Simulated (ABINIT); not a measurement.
# CH₄: Raman lines

CH₄ (space group I4̄3m, No. 217), a = 4.251 Å. The modes were computed with LDA in ABINIT (a plane-wave cutoff of 1007 eV and 8 × 8 × 8 k-points), at the computed lattice constants. Each line is drawn with a width of 8 cm⁻¹, chosen for the plot; the lines are those of transverse modes.

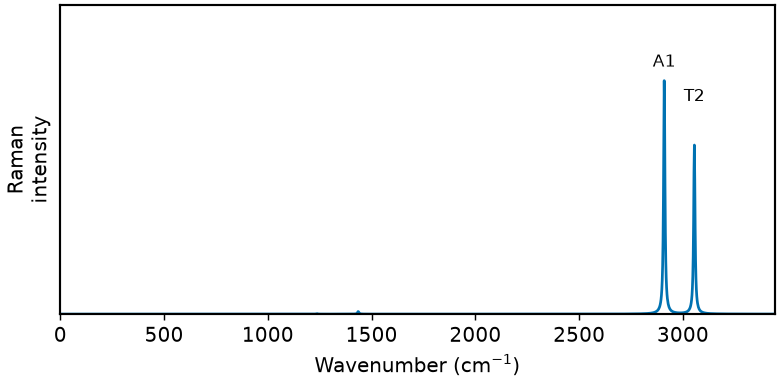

The primitive cell has five atoms, so there are 12 optical modes at the zone centre; they fall on five frequencies. In the Raman spectrum the A1 mode at 2910.0 cm⁻¹ is the strongest.

| frequency (cm⁻¹) | modes | symmetry | Raman (strongest = 100) |
| --- | --- | --- | --- |
| 208.5 | 3 | T1 | 0 |
| 1237.0 | 3 | T2 | 0.2 |
| 1435.4 | 2 | E | 1.1 |
| 2910.0 | 1 | A1 | 100 |
| 3055.0 | 3 | T2 | 72 |

Whether CH₄ takes this structure at room conditions isn't tested here.

Wall times in the study that this comes from, which may hold more runs than are used here (ABINIT, LDA, H4C, 5 atoms, k-mesh 8×8×8, cutoff 37 Ha), on shared hosts:

| run | hardware | wall time |
| --- | --- | --- |
| single point | 4 MPI ranks of Intel Xeon Platinum 8259CL at 2.50GHz (Skylake/Cascade Lake) | 7.4 s |
| zone-centre linear response | 4 MPI ranks of Intel Xeon Platinum 8259CL at 2.50GHz (Skylake/Cascade Lake) | 5.8 min |
| zone-centre analysis | 1 thread of Intel Xeon Platinum 8259CL at 2.50GHz (Skylake/Cascade Lake) | 1.8 s |

Each time is that of one step. Some steps read the files of earlier runs, which need not all be listed here.
